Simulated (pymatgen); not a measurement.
# MgBi₂O₆ in two crystal structures

MgBi₂O₆ is shown here in two structures: tetragonal P4₂/mnm with a = 4.855 Å and c = 9.815 Å, and orthorhombic Pmn2₁ with a = 7.994 Å, b = 5.819 Å and c = 5.467 Å; both cells were computed by DFT. Both X-ray powder patterns were calculated from the crystal structure from 0° to 18° for Mo Kα radiation (0.7107 Å) (kinematic theory, neutral, spherical atoms, the atoms at rest). Lines under 1 % of the strongest are left out.

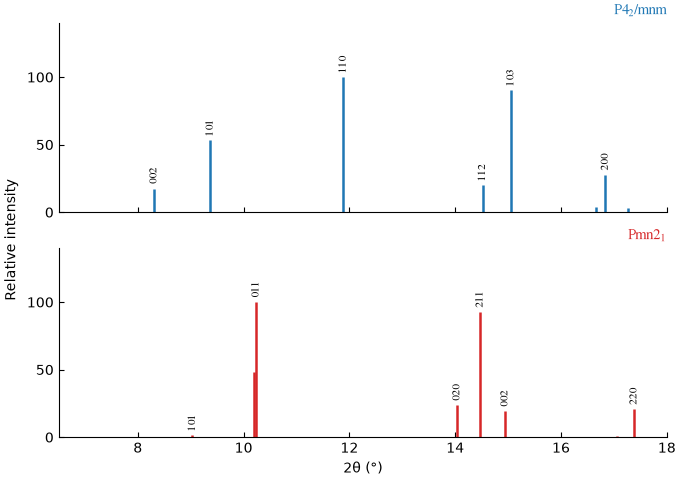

A line at 11.88° (100 %) points to P4₂/mnm: Pmn2₁ has none within 0.6° of it. A line at 10.23° (100 %) points to Pmn2₁: P4₂/mnm has none within 0.6° of it. The P4₂/mnm form takes 12.9 Å³ an atom, the Pmn2₁ form 14.1 Å³. The simulation doesn't tell which of the two is stable.

What the underlying runs cost (pymatgen, X-ray powder pattern, MgBi2O6): 2 runs, 1.5 s each, on 1 thread of Arm Neoverse V1, shared host.
